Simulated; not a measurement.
# CoC2S2N2: the cost of one run

Method: DFT PBEsol+U (U_eff = 4 eV on Co d), plane waves, PAW.

## (1) The system as given

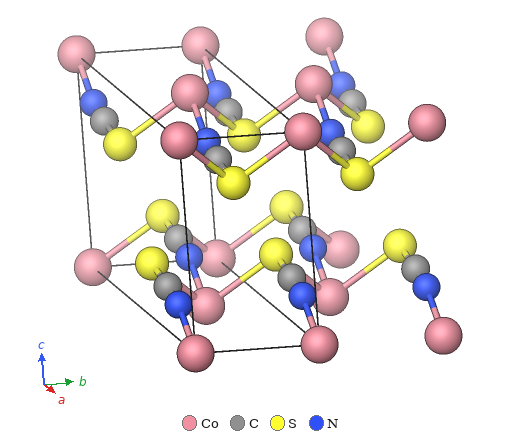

The starting structure, seen slightly off an axis (cobalt pink, carbon grey, sulfur yellow, nitrogen blue). 1×2×1 cells are drawn. Atoms on the faces are drawn again on the opposite ones. The cell drawn here is the conventional one.

Structure file:

```cif
data_structure
_symmetry_space_group_name_H-M 'P 1'
_symmetry_Int_Tables_number 1
_cell_length_a 5.6158
_cell_length_b 5.6158
_cell_length_c 6.1660
_cell_angle_alpha 104.943
_cell_angle_beta 104.943
_cell_angle_gamma 38.739
_cell_volume 117.05
loop_
_atom_site_label
_atom_site_type_symbol
_atom_site_fract_x
_atom_site_fract_y
_atom_site_fract_z
_atom_site_occupancy
Co1 Co 0.00000 0.00000 0.00000 1
C1 C 0.76443 0.76443 0.21862 1
C2 C 0.23557 0.23557 0.78138 1
S1 S 0.61852 0.61852 0.26806 1
S2 S 0.38148 0.38148 0.73194 1
N1 N 0.86195 0.86195 0.17294 1
N2 N 0.13805 0.13805 0.82706 1
```

An earlier series on this cell reached its lowest free state from «ferromagnetic start, free, symmetry kept, no search», perhaps among other starts.

## (2) Spin-orbit coupling, direction held

input.yaml reads:

```yaml
crystal:
  lattice:
    - [5.29795025, -1.86252009, 0.0]
    - [5.29795025, 1.86252009, 0.0]
    - [-1.68529008, 0.0, 5.93119028]
  atoms:
    - { symbol: Co, position: [0.0, 0.0, 0.0], spin: 3.0, spin_axis: [0.57735, 0.57735, 0.57735] }
    - { symbol: C, position: [0.76443, 0.76443, 0.21862] }
    - { symbol: C, position: [0.23557, 0.23557, 0.78138] }
    - { symbol: S, position: [0.61852, 0.61852, 0.26806] }
    - { symbol: S, position: [0.38148, 0.38148, 0.73194] }
    - { symbol: "N", position: [0.86195, 0.86195, 0.17294] }
    - { symbol: "N", position: [0.13805, 0.13805, 0.82706] }
basis:
  ecutwfc: 420
  ecutrho_ratio: 4
kpoints:
  mp_grid: { grid: [5, 5, 3] }
hamiltonian:
  xc: pbesol
  hubbard:
    sites:
      - { site: 0, l: d, u_eff: 4.0, starting_ns: [{ occupation_matrix: s0 }] }
    occupation_matrices:
      s0:
        spinor_matrix:
          - [[0.76958, 0.0], [-0.00599, 0.0], [0.0, 0.0], [0.00564, 0.0], [0.0, 0.0], [0.27378, -0.27378], [0.00818, -0.00818], [0.0, 0.0], [-0.00771, 0.00771], [0.0, 0.0]]
          - [[-0.00599, 0.0], [0.87541, 0.0], [0.0, 0.0], [-0.10003, 0.0], [0.0, 0.0], [0.00818, -0.00818], [0.12921, -0.12921], [0.0, 0.0], [0.13665, -0.13665], [0.0, 0.0]]
          - [[0.0, 0.0], [0.0, 0.0], [0.87274, 0.0], [0.0, 0.0], [0.10033, 0.0], [0.0, 0.0], [0.0, 0.0], [0.13285, -0.13285], [0.0, 0.0], [-0.13705, 0.13705]]
          - [[0.00564, 0.0], [-0.10003, 0.0], [0.0, 0.0], [0.8635, 0.0], [0.0, 0.0], [-0.00771, 0.00771], [0.13665, -0.13665], [0.0, 0.0], [0.14549, -0.14549], [0.0, 0.0]]
          - [[0.0, 0.0], [0.0, 0.0], [0.10033, 0.0], [0.0, 0.0], [0.8665, 0.0], [0.0, 0.0], [0.0, 0.0], [-0.13705, 0.13705], [0.0, 0.0], [0.14139, -0.14139]]
          - [[0.27378, 0.27378], [0.00818, 0.00818], [0.0, 0.0], [-0.00771, -0.00771], [0.0, 0.0], [0.22202, 0.0], [-0.02235, 0.0], [0.0, 0.0], [0.02105, 0.0], [0.0, 0.0]]
          - [[0.00818, 0.00818], [0.12921, 0.12921], [0.0, 0.0], [0.13665, 0.13665], [0.0, 0.0], [-0.02235, 0.0], [0.61698, 0.0], [0.0, 0.0], [-0.37333, 0.0], [0.0, 0.0]]
          - [[0.0, 0.0], [0.0, 0.0], [0.13285, 0.13285], [0.0, 0.0], [-0.13705, -0.13705], [0.0, 0.0], [0.0, 0.0], [0.60703, 0.0], [0.0, 0.0], [0.37444, 0.0]]
          - [[-0.00771, -0.00771], [0.13665, 0.13665], [0.0, 0.0], [0.14549, 0.14549], [0.0, 0.0], [0.02105, 0.0], [-0.37333, 0.0], [0.0, 0.0], [0.57252, 0.0], [0.0, 0.0]]
          - [[0.0, 0.0], [0.0, 0.0], [-0.13705, -0.13705], [0.0, 0.0], [0.14139, 0.14139], [0.0, 0.0], [0.0, 0.0], [0.37444, 0.0], [0.0, 0.0], [0.58372, 0.0]]
    ns_hold: { iters: 8 }
scf:
  occupations: { method: gaussian, width: 0.05 }
  lower_state_search: "off"
  max_iter: 150
output:
  forces: true
  stress: true
  eigenvalues: true
  populations: true
  hubbard: { sites: [{ site: 0, l: d }] }
magnetization:
  noncollinear: true
  spin_orbit: true
  spin_locking: { lock_directions: true }
```

The typed matrices are held for 8 cycles. The lock stays on to the end, so the result is a constrained state. This run includes spin–orbit coupling.

Command:

```console
dft run input.yaml --threads 4 --pin off --max-ram 6144MiB --backend cpu --events-out ev --progress --plain --runs-dir out
```

What time and memory should one allow on 4 threads of Arm Neoverse V1, shared host?

About 89 s, with a peak of 1.4 GiB.
